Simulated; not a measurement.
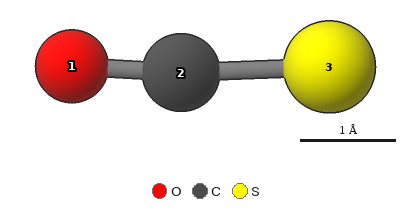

Fig. 1: The structure (ball-and-stick view, seen on its broad side; atoms are numbered from 1 in the order of the input). Bond lengths as drawn: C–O 1.15 Å and C–S 1.56 Å.

**Single-point calculation, with input and output: COS**

The run: single-point calculation of COS. Method and program: RKS PBE0-D4/def2-TZVPPD.

The input adds 1 ghost centres (basis functions without nuclei or electrons, not drawn) at the places of a partner molecule, so the energy is that in the basis of the pair. The geometry: rigid move from PBE0-D4/def2-TZVPD.

The input:
```yaml
crystal:
  periodic: [false, false, false]
  atoms:
    - {symbol: O, position_ang: [0.250631, -1.321605, 0.432064]}
    - {symbol: C, position_ang: [0.038872, -0.201635, 0.593811]}
    - {symbol: S, position_ang: [-0.243187, 1.291085, 0.959620]}
basis:
  gaussian:
    orbitals: "def2-TZVPPD.json"
    ghost_atoms:
      - {symbol: Br, position_ang: [-0.059645, 0.298959, -2.556826]}
hamiltonian: {xc: pbe0, dispersion: d4}
```

Machine: 4 threads of Arm Neoverse V2, 23 GiB of memory available, shared host.

Command:
```bash
dft run in.yaml --threads 4 --pin off --events-out ev --progress --plain --max-ram 9574MiB
```

The program's output:
```
Functional definition: PBE0
  name "PBE0"
  cite "Adamo & Barone, J. Chem. Phys. 110, 6158 (1999) doi:10.1063/1.478522"
  cite "Perdew, Burke & Ernzerhof, Phys. Rev. Lett. 77, 3865 (1996) doi:10.1103/PhysRevLett.77.3865"
  parent pbe
  parameter a = 0.25
  parameter kappa = 0.804
  parameter beta = 0.06672455060314922
  exchange = (1 - a)*pbe_x(kappa = kappa, mu = beta*pi^2/3) + a*exact_x
  correlation = pbe_c(beta = beta)
1128 factors; their error is unknown
mean field evaluation 1: about -13910.6488 eV, gradient 4.4e1 eV
mean field evaluation 2: about -13895.6987 eV, gradient 9.4e1 eV
mean field evaluation 4: about -13914.0489 eV, gradient 6.9e0 eV
mean field evaluation 8: about -13914.2002 eV, gradient 1.7e-1 eV
mean field -13914.20024682 eV, -511.3374276868 hartree, gradient 2.2e-5 eV, S^2 0.000000; 0 other end points of the search recorded, 0 dependent functions left out
reference -13914.20028564 eV, -511.3374291136 hartree; 15, 15 occupied and 170, 170 virtual orbitals, 1128 factors
Total energy: -13914.23928079 eV, -511.3388621589 hartree
```

Results in brief:

| quantity | value |
| --- | --- |
| outcome | converged |
| total energy | −13914.2393 eV |
| mean-field energy | −13914.2003 eV |
| dispersion energy | −0.0390 eV |
| SCF solution under orbital rotations | stable |
| wall time | 1.1 s (CPU time 3.8 s) |
| peak memory | 0.43 GiB |
